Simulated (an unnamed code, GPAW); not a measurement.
# HfS2 (model structure) sheet: optical absorption

Aim: how much light one layer of HfS2 (model structure) absorbs, and at which energies. The structure is a model built here, which may or may not match a known phase. The cell is first relaxed with the unnamed code.

Main program and level: GPAW 26.7.0; DFT, RPBE, plane-wave PAW (GPAW data sets), scalar-relativistic, RPA, optical limit.

**1. Set-up**

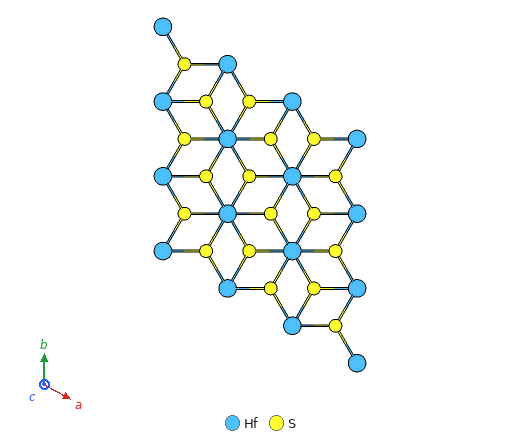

Start, viewed from above; hafnium blue, sulfur yellow. 3×3×1 cells are drawn. Some periodic images of atoms are drawn too.

The cell holds 3 atoms: 1 Hf and 2 S. Its edges and angles: a = 3.551 Å, b = 3.551 Å, c = 29.611 Å, α = 90.0°, β = 90.0°, γ = 120.0°. All Ti replaced by Hf in a single layer of TiS2. Vacuum lies along c. The height across the vacuum is the one that the program set for its solve, not the one typed.

**2. Relaxation**

The structure was built or cut out here, so it is relaxed before any spectrum is computed.

This step: DFT, RPBE, plane-wave PAW, default files, scalar-relativistic, relaxation (unnamed code).

The input, input.yaml:

```yaml
crystal:
  lattice:
    - [3.55073497, 0.0, 0.0]
    - [-1.77536749, 3.07502668, 0.0]
    - [0.0, 0.0, 18.80316428]
  atoms:
    - { symbol: Hf, position: [0.0, 0.0, 0.50009571] }
    - { symbol: S, position: [0.66666667, 0.33333333, 0.57725939] }
    - { symbol: S, position: [0.33333333, 0.66666667, 0.42274061] }
  periodic: [true, true, false]
kpoints:
  mp_grid: { grid: [7, 7, 1] }
scf:
  occupations: { method: fermi_dirac, width: 0.05 }
hamiltonian:
  xc: rpbe
output:
  forces: true
  stress: true
relax:
  f_tol: 0.02
  max_steps: 50
  cell: {}
```

The run is started by

```console
> dft run input.yaml --threads 1 --pin off --max-ram 4096MiB --backend cpu --events-out ev --progress --plain --runs-dir out
```

Numbers of over 12 decimals in the logs are rounded to 6 here.

Log:

```text
Warning: crystal.periodic: the lattice vector that does not repeat stood 0.000° off the slab's normal, 18.803 Å along it as the deck builds it. The run solves the slab on a vector along the normal, 29.611 Å long, with every atom where it was (on the deck's vector they left 15.90 Å outside them, and the widest stretch free of ions among them is 1.45 Å). A fractional position that the run reports is one of the run's ce [...]
crystal.periodic: the lattice vector that does not repeat stood 0.000° off the slab's normal, 18.803 Å along it as the deck builds it. The run solves the slab on a vector along the normal, 29.611 Å long, with every atom where it was (on the deck's vector they left 15.90 Å outside them, and the widest stretch free of ions among them is 1.45 Å). A fractional position that the run reports is one of the run's cell, which [...]
Engine: dft, aarch64-unknown-linux-gnu
Pseudopotentials: kind: paw
Pseudopotential: Hf, paw, valence charge 26, recommended cutoff 420 eV (normal), Hf.paw
Pseudopotential: S, paw, valence charge 6, recommended cutoff 420 eV (normal), S.paw
Functional definition: RPBE
  parameter kappa = 0.804
  parameter beta = 0.066725
  exchange = rpbe_x(kappa = kappa, mu = beta*pi^2/3)
  correlation = pbe_c(beta = beta)
Crystal: 3 atoms, lattice volume = 323.310 Å³
Basis set: ecut = 420 eV, 6273 PW (Γ), exchange–correlation on 48×48×400 points (8 copies of the dense FFT grid, shifted against one another)
Bands: 23, of which v1, the nominal top of the filled ones, is band 19 counted from 1 (18 counted from 0)
Symmetry: 6 space group operations
Space group: P3m1 (ITA 156), of the structure as read, at distance tolerance 6.9e-5 Å
k-points: 8 of 49 (time reversal used)
Non-local potential: Hf, projectors of the file, l = 0: 3, l = 1: 2, l = 2: 2, l = 3: 3
Non-local potential: S, projectors of the file, l = 0: 2, l = 1: 2, l = 2: 2
PAW form: soft (Blöchl's): semilocal exchange-correlation on the pseudo side does not see the compensation charge
PAW frozen core: Hf, regenerated for the run's functional, and the local potential with it (the file was generated under x = pbe(κ = 0.804, μ = 0.219515), c = pbe(β = 0.066725))
PAW frozen core: S, regenerated for the run's functional, and the local potential with it (the file was generated under x = pbe(κ = 0.804, μ = 0.219515), c = pbe(β = 0.066725))
PAW one-centre angular grid: Hf, 590 points (default); XC on 64 Gauss nodes
PAW one-centre angular grid: S, 110 points (default); XC on 64 Gauss nodes
Initial density: superposition of atomic densities (neutral atoms: chi_scale 0, normalization atom), corrected by the library's trained network
Initial wavefunctions: pseudopotential atomic-orbital guess
Functional: x = rpbe, c = pbe(β = 0.066725)
SCF iter   1: F=—  HF=-17549.513137 eV  |F-HF|=—  |Δ(HF+E_count)|=         —  Δρ=1.28e-3  dr2=9.76e-3  ethr=1.77e-3  ⟨swp⟩=13.5  Hψ=1383  notcnv=0
preconditioner: auto → none  [insulator: Δε(μ)=1.163 eV  Ē_g=11.840 eV  σ=0.050 eV  W_gap=1.00  n_scr=16 (ndim 8)  ℏωp=11.3 eV  f_vac=0.782  D(μ)=0.00/eV (n_scr^D=0)  ε∞_Penn≈1.9]
SCF iter   2: F=—  HF=-17549.514256 eV  |F-HF|=—  |Δ(HF+E_count)|=   1.12e-3  Δρ=1.04e-3  dr2=1.12e-2  ethr=2.57e-5  ⟨swp⟩=3.8  Hψ=576  notcnv=0
SCF iter   3: F=—  HF=-17549.512379 eV  |F-HF|=—  |Δ(HF+E_count)|=   1.88e-3  Δρ=4.33e-4  dr2=4.72e-4  ethr=2.57e-5  ⟨swp⟩=2.6  Hψ=273  notcnv=0
SCF iter   4: F=—  HF=-17549.513075 eV  |F-HF|=—  |Δ(HF+E_count)|=   6.97e-4  Δρ=1.43e-4  dr2=4.42e-4  ethr=1.24e-6  ⟨swp⟩=3.0  Hψ=396  notcnv=0
SCF iter   5: F=—  HF=-17549.513179 eV  |F-HF|=—  |Δ(HF+E_count)|=   1.04e-4  Δρ=1.63e-4  dr2=9.54e-4  ethr=1.16e-6  ⟨swp⟩=3.4  Hψ=356  notcnv=0
SCF iter   6: F=—  HF=-17549.513078 eV  |F-HF|=—  |Δ(HF+E_count)|=   1.01e-4  Δρ=4.93e-5  dr2=5.55e-5  ethr=1.16e-6  ⟨swp⟩=2.4  Hψ=231  notcnv=0
SCF iter   7: F=—  HF=-17549.512995 eV  |F-HF|=—  |Δ(HF+E_count)|=   8.27e-5  Δρ=1.29e-5  dr2=2.16e-6  ethr=1.46e-7  ⟨swp⟩=3.0  Hψ=323  notcnv=0
SCF iter   8: F=—  HF=-17549.512996 eV  |F-HF|=—  |Δ(HF+E_count)|=   5.69e-7  Δρ=6.20e-6  dr2=1.98e-7  ethr=5.69e-9  ⟨swp⟩=3.0  Hψ=388  notcnv=0
SCF iter   9: F=-17549.512996 eV  HF=-17549.512996 eV  |F-HF|=5.07e-8  |Δ(HF+E_count)|=   2.35e-8  Δρ=3.40e-6  dr2=5.82e-8  ethr=2.63e-10  ⟨swp⟩=7.0  Hψ=974  notcnv=0
SCF 1 converged in 9 iterations: F = -17549.512996 eV  dr2 = 5.82e-8
  greatest PAW one-centre occupation: 0.999 electrons in one spin orbital (limit 2), on the Hf atom at site 0 (counted from 0), in its partial waves of l = 0
relax step   1: F+E_penalty+E_count = -17549.51299592 eV  Δ(F+E_penalty+E_count) = +0.000e0 eV  max|allowed force component| = 7.263e-1 eV/Å  Δτ_max = 0.0000 Å  P = +5.677 N/m  Ω = 323.310 Å³  fix = [c, alpha, beta]  reactions: c +0.000 N/m  (9 SCF iters, dr2 threshold 1.00e-7 eV, accepted)
Crystal: 3 atoms, lattice volume = 347.148 Å³
Basis set: ecut = 420 eV, 6771 PW (Γ), exchange–correlation on 48×48×400 points (8 copies of the dense FFT grid, shifted against one another)
Initial density: handed on by an earlier stage of this run
Initial wavefunctions: those handed on with the density
iter 1 solved again at ethr=3.42e-4 eV; its pass at ethr=3.10e-3 eV (dr2=1.30e-1 eV) is discarded
SCF iter   1: F=—  HF=-17549.673166 eV  |F-HF|=—  |Δ(HF+E_count)|=         —  Δρ=2.82e-3  dr2=1.35e-1  ethr=3.42e-4  ⟨swp⟩=2.1  Hψ=1443  notcnv=0
preconditioner: auto → none  [insulator: Δε(μ)=1.454 eV  Ē_g=11.678 eV  σ=0.050 eV  W_gap=1.00  n_scr=16 (ndim 8)  ℏωp=10.9 eV  f_vac=0.782  D(μ)=0.00/eV (n_scr^D=0)  ε∞_Penn≈1.9]
SCF iter   2: F=—  HF=-17549.679715 eV  |F-HF|=—  |Δ(HF+E_count)|=   6.55e-3  Δρ=3.40e-3  dr2=1.74e-1  ethr=3.42e-4  ⟨swp⟩=5.1  Hψ=461  notcnv=0
SCF iter   3: F=—  HF=-17549.643511 eV  |F-HF|=—  |Δ(HF+E_count)|=   3.62e-2  Δρ=5.54e-4  dr2=1.69e-3  ethr=3.42e-4  ⟨swp⟩=3.6  Hψ=353  notcnv=0
SCF iter   4: F=—  HF=-17549.644523 eV  |F-HF|=—  |Δ(HF+E_count)|=   1.01e-3  Δρ=4.63e-4  dr2=6.26e-3  ethr=4.46e-6  ⟨swp⟩=3.4  Hψ=481  notcnv=0
SCF iter   5: F=—  HF=-17549.643884 eV  |F-HF|=—  |Δ(HF+E_count)|=   6.39e-4  Δρ=2.03e-4  dr2=5.28e-4  ethr=4.46e-6  ⟨swp⟩=3.4  Hψ=322  notcnv=0
SCF iter   6: F=—  HF=-17549.643880 eV  |F-HF|=—  |Δ(HF+E_count)|=   3.93e-6  Δρ=6.22e-5  dr2=1.30e-5  ethr=1.39e-6  ⟨swp⟩=2.9  Hψ=313  notcnv=0
SCF iter   7: F=—  HF=-17549.643855 eV  |F-HF|=—  |Δ(HF+E_count)|=   2.56e-5  Δρ=2.44e-5  dr2=1.33e-6  ethr=3.43e-8  ⟨swp⟩=3.0  Hψ=433  notcnv=0
SCF iter   8: F=-17549.643856 eV  HF=-17549.643856 eV  |F-HF|=6.55e-9  |Δ(HF+E_count)|=   1.19e-6  Δρ=8.66e-6  dr2=1.44e-7  ethr=7.89e-10  ⟨swp⟩=7.4  Hψ=1017  notcnv=0
SCF 2 converged in 8 iterations: F = -17549.643856 eV  dr2 = 1.44e-7
relax step   2: F+E_penalty+E_count = -17549.64385590 eV  Δ(F+E_penalty+E_count) = -1.309e-1 eV  max|allowed force component| = 3.171e-1 eV/Å  Δτ_max = 0.0274 Å  P = -0.427 N/m  Ω = 347.148 Å³  energy of the carried Pulay correction = -8.241e-4 eV  fix = [c, alpha, beta]  reactions: c -0.000 N/m  (8 SCF iters, dr2 threshold 3.00e-7 eV, accepted)
Crystal: 3 atoms, lattice volume = 353.490 Å³
Basis set: ecut = 420 eV, 6927 PW (Γ), exchange–correlation on 48×48×400 points (8 copies of the dense FFT grid, shifted against one another)
iter 1 solved again at ethr=2.95e-5 eV; its pass at ethr=3.10e-3 eV (dr2=1.12e-2 eV) is discarded
SCF iter   1: F=—  HF=-17549.650713 eV  |F-HF|=—  |Δ(HF+E_count)|=         —  Δρ=1.25e-3  dr2=1.22e-2  ethr=2.95e-5  ⟨swp⟩=3.1  Hψ=1395  notcnv=0
preconditioner: auto → none  [insulator: Δε(μ)=1.551 eV  Ē_g=11.695 eV  σ=0.050 eV  W_gap=1.00  n_scr=16 (ndim 8)  ℏωp=10.8 eV  f_vac=0.785  D(μ)=0.00/eV (n_scr^D=0)  ε∞_Penn≈1.9]
SCF iter   2: F=—  HF=-17549.650060 eV  |F-HF|=—  |Δ(HF+E_count)|=   6.53e-4  Δρ=9.03e-4  dr2=9.62e-3  ethr=2.95e-5  ⟨swp⟩=3.2  Hψ=406  notcnv=0
SCF iter   3: F=—  HF=-17549.648024 eV  |F-HF|=—  |Δ(HF+E_count)|=   2.04e-3  Δρ=3.97e-4  dr2=5.96e-4  ethr=2.53e-5  ⟨swp⟩=2.5  Hψ=277  notcnv=0
SCF iter   4: F=—  HF=-17549.647995 eV  |F-HF|=—  |Δ(HF+E_count)|=   2.94e-5  Δρ=1.33e-4  dr2=2.90e-4  ethr=1.57e-6  ⟨swp⟩=3.5  Hψ=397  notcnv=0
SCF iter   5: F=—  HF=-17549.648087 eV  |F-HF|=—  |Δ(HF+E_count)|=   9.24e-5  Δρ=8.25e-5  dr2=4.06e-5  ethr=7.63e-7  ⟨swp⟩=2.4  Hψ=237  notcnv=0
SCF iter   6: F=—  HF=-17549.648087 eV  |F-HF|=—  |Δ(HF+E_count)|=   3.10e-7  Δρ=2.64e-5  dr2=3.25e-6  ethr=1.07e-7  ⟨swp⟩=3.1  Hψ=418  notcnv=0
SCF iter   7: F=—  HF=-17549.648086 eV  |F-HF|=—  |Δ(HF+E_count)|=   1.02e-6  Δρ=1.40e-5  dr2=7.84e-7  ethr=8.54e-9  ⟨swp⟩=2.8  Hψ=367  notcnv=0
SCF iter   8: F=-17549.648085 eV  HF=-17549.648085 eV  |F-HF|=8.40e-9  |Δ(HF+E_count)|=   3.99e-7  Δρ=4.11e-6  dr2=3.17e-8  ethr=7.89e-10  ⟨swp⟩=7.0  Hψ=1016  notcnv=0
SCF 3 converged in 8 iterations: F = -17549.648085 eV  dr2 = 3.17e-8
relax step   3: F+E_penalty+E_count = -17549.64808540 eV  Δ(F+E_penalty+E_count) = -4.229e-3 eV  max|allowed force component| = 1.579e-1 eV/Å  Δτ_max = 0.0574 Å  P = -0.208 N/m  Ω = 353.490 Å³  energy of the carried Pulay correction = -1.034e-3 eV  fix = [c, alpha, beta]  reactions: c -0.000 N/m  (8 SCF iters, dr2 threshold 3.00e-7 eV, accepted)
[...]
relax step   4: F+E_penalty+E_count = -17549.65311028 eV  Δ(F+E_penalty+E_count) = -5.025e-3 eV  max|allowed force component| = 1.261e-2 eV/Å  Δτ_max = 0.0232 Å  P = +0.002 N/m  Ω = 349.249 Å³  energy of the carried Pulay correction = -8.939e-4 eV  fix = [c, alpha, beta]  reactions: c +0.000 N/m  (7 SCF iters, dr2 threshold 3.00e-7 eV, accepted)
Basis set: ecut = 420 eV, 6807 PW (Γ), exchange–correlation on 50×50×400 points (8 copies of the dense FFT grid, shifted against one another)
Initial wavefunctions: pseudopotential atomic-orbital guess (no wavefunctions were taken with the density)
iter 1 solved again at ethr=1.32e-7 eV; its pass at ethr=3.10e-3 eV (dr2=5.00e-5 eV) is discarded
SCF iter   1: F=—  HF=-17549.654073 eV  |F-HF|=—  |Δ(HF+E_count)|=         —  Δρ=3.54e-5  dr2=5.90e-7  ethr=1.32e-7  ⟨swp⟩=5.6  Hψ=2220  notcnv=0
preconditioner: auto → none  [insulator: Δε(μ)=1.484 eV  Ē_g=11.694 eV  σ=0.050 eV  W_gap=1.00  n_scr=16 (ndim 8)  ℏωp=10.9 eV  f_vac=0.783  D(μ)=0.00/eV (n_scr^D=0)  ε∞_Penn≈1.9]
SCF iter   2: F=—  HF=-17549.654043 eV  |F-HF|=—  |Δ(HF+E_count)|=   2.96e-5  Δρ=2.27e-5  dr2=8.82e-7  ethr=1.55e-9  ⟨swp⟩=4.4  Hψ=593  notcnv=0
SCF iter   3: F=—  HF=-17549.654045 eV  |F-HF|=—  |Δ(HF+E_count)|=   1.49e-6  Δρ=1.19e-5  dr2=3.39e-7  ethr=1.55e-9  ⟨swp⟩=2.2  Hψ=349  notcnv=0
SCF iter   4: F=—  HF=-17549.654046 eV  |F-HF|=—  |Δ(HF+E_count)|=   1.00e-6  Δρ=7.09e-6  dr2=4.16e-7  ethr=8.93e-10  ⟨swp⟩=3.4  Hψ=315  notcnv=0
SCF iter   5: F=—  HF=-17549.654046 eV  |F-HF|=—  |Δ(HF+E_count)|=   3.29e-7  Δρ=4.48e-6  dr2=1.26e-7  ethr=8.93e-10  ⟨swp⟩=2.4  Hψ=239  notcnv=0
SCF iter   6: F=—  HF=-17549.654046 eV  |F-HF|=—  |Δ(HF+E_count)|=   1.50e-7  Δρ=2.50e-6  dr2=1.92e-8  ethr=3.31e-10  ⟨swp⟩=2.4  Hψ=276  notcnv=0
SCF iter   7: F=—  HF=-17549.654046 eV  |F-HF|=—  |Δ(HF+E_count)|=   1.27e-7  Δρ=7.13e-7  dr2=4.34e-10  ethr=5.06e-11  ⟨swp⟩=3.6  Hψ=370  notcnv=0
SCF iter   8: F=—  HF=-17549.654046 eV  |F-HF|=—  |Δ(HF+E_count)|=   2.03e-8  Δρ=2.01e-7  dr2=1.62e-10  ethr=1.14e-12  ⟨swp⟩=3.0  Hψ=457  notcnv=0
SCF iter   9: F=-17549.654046 eV  HF=-17549.654046 eV  |F-HF|=5.46e-11  |Δ(HF+E_count)|=   3.30e-9  Δρ=2.56e-8  dr2=2.49e-12  ethr=1.00e-12  ⟨swp⟩=8.6  Hψ=1362  notcnv=0
SCF 5 converged in 9 iterations: F = -17549.654046 eV  dr2 = 2.49e-12
relax step   5: F+E_penalty+E_count = -17549.65404619 eV  Δ(F+E_penalty+E_count) = -9.359e-4 eV  max|allowed force component| = 1.214e-2 eV/Å  Δτ_max = 0.0000 Å  P = +0.004 N/m  Ω = 349.249 Å³  fix = [c, alpha, beta]  reactions: c +0.000 N/m  stress off target by 3.71e-3 N/m on what of the cell is left free  SCF on the basis re-selected at this cell (its energy is not comparable with the rows above)  (9 SCF iters)
basis re-selected at this cell: Δ(F+E_penalty+E_count) = -9.359e-4 eV, ΔP = +0.002 N/m vs the last step (what re-selecting the basis moved, of the pressure what is left beyond the Pulay correction that the steps carried, after the strain that the cell walked since its last selection, with what the two solves' SCF thresholds leave and, on support functions, any second-order correction that the steps lacked; it is no measure of the basis error at this ecutwfc). The dense FFT grid was sized anew with the basis: this SCF ran on 25×25×200 points, the steps before it on 24×24×200, so part of this shift can come from that change (see relax.cell in the input reference). [rest of the remark cut]
SCF converged after 9 iterations
Free energy (F): -17549.654046 eV
Harris-Foulkes:  -17549.654046 eV  (|F-HF|=5.46e-11)
Internal energy: -17549.654046 eV  (E = F + TS)
E sigma→0 (E₀):  -17549.654046 eV
Entropy (-TS):   -0.000000 eV (-0.000 meV/atom)
Fermi energy:    -5.702775 eV
--- Per-component energies (eV) ---
  E_band       = -792.085561
  E_kinetic    = 631.417018
  E_local      = -76295.990143  (includes V_loc(G=0)·N_el)
  E_nonlocal   = -1189.720761
  E_hartree    = 37541.629553
  E_xc         = -494.067704
  E_vxc        = -439.198908  (∫ρ·V_xc dr)
  E_paw        = -8145.354990  (= ΣΔE_a)
  E_vpaw       = 1418.148295  (= ΣTr[D̂ρ^β])
  E_aug_tail   = 0.000002  (compensation charges beyond the density's cutoff)
  E_ewald      = 30402.692092
  E_core_change = -0.259113  (= ΣΔE_core)
  E_smearing   = -0.000000  (= −TS)
  E_closure    = 0.000000  (closes the sum)
  Σ components = -17549.654046   (vs F -17549.654046, Δ=0.00e0)
--- Forces (eV/Å), atoms counted from 1 ---
  atom   1  Hf     0.00000000     0.00000000     0.00006585
  atom   2  S      0.00000000    -0.00000000     0.01207575
  atom   3  S     -0.00000000     0.00000000    -0.01214177
  max |Σ_I F_I| component: 1.77e-7 eV/Å
--- 2D stress c σ (N/m, compression-positive) ---
        0.003710       0.000000      -0.000000
        0.000000       0.003710       0.000000
       -0.000000       0.000000       0.000000
  P = ½ c Tr σ = 0.0037 N/m
--- Relaxed structure (4 steps of the walk, 4 accepted, 1 SCFs on fresh bases) ---
  F+E_penalty+E_count = -17549.65404619 eV   max|allowed force component| = 1.214e-2 eV/Å   (the final SCF, on the basis selected at the relaxed cell)
  cell:  # Å, volume = 349.2486 Å³
    - [3.690424, 3.0003190160713003e-9, 0]
    - [-1.845212, 3.196001, 0]
    - [0, 0, 29.610884]
  atoms:
    - { symbol: Hf, position: [0, 0, 0.317524] }
    - { symbol: S, position: [0.666667, 0.333333, 0.366330] }
    - { symbol: S, position: [0.333333, 0.666667, 0.268719] }
```

It took 28 s on 1 thread of Arm Neoverse V1, shared host; peak memory 0.44 GiB.

With the open boundary the program solves in a cell lengthened to 29.6 Å along the normal; volumes below are of that cell.

The steps of the relaxation:

```csv
step,energy less that of the first step (eV),largest force component (eV/Å),volume (Å³)
1,0.0000,0.7263,323.31
2,-0.1309,0.3171,347.15
3,-0.1351,0.1579,353.49
4,-0.1401,0.0126,349.25
5*,-0.1410,0.0121,349.25
```

Relaxation steps marked * repeat the geometry before them on a plane-wave basis chosen anew for their cell, so energy and pressure can jump there.

Forces are held to the 6 operations that the run works with; a distortion that breaks them can't arise in this run.

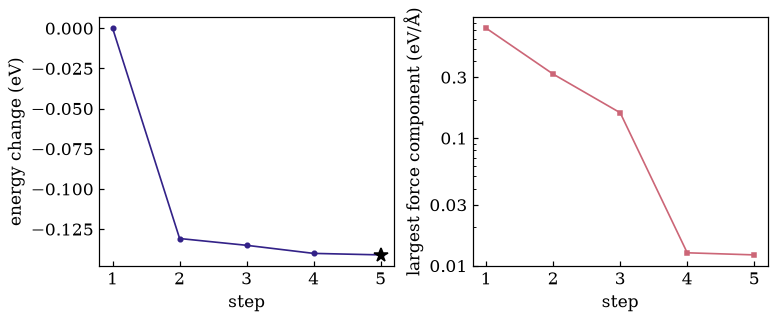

Energy and largest force along the relaxation. Stars mark steps on a basis chosen anew.

```csv
cell as run,before,after,change
a (Å),3.551,3.690,+3.9 %
b (Å),3.551,3.690,+3.9 %
```

Final coordinates:

```xyz
3
Lattice="3.6904 0.0000 0.0000 -1.8452 3.1960 0.0000 0.0000 0.0000 29.6109" Properties=species:S:1:pos:R:3
Hf    0.0000    0.0000    9.4022
S     1.8452    1.0653   10.8474
S     0.0000    2.1307    7.9570
```

The relaxation ends with a largest force component of 0.012 eV/Å.

(Continued in part 2 of 2.)

[Machine, clock and banner lines and Python warnings are left out of the logs.]

[Logs are printed without paths, hosts, clocks, repeated set-up lines and the standing remarks that a program may print on its own settings, such as how far it seeks lower states.]

[Hosts, paths, dates, database ids (printed as entryN), source tags and the programs' standing remarks are cut or masked in the printed files.]
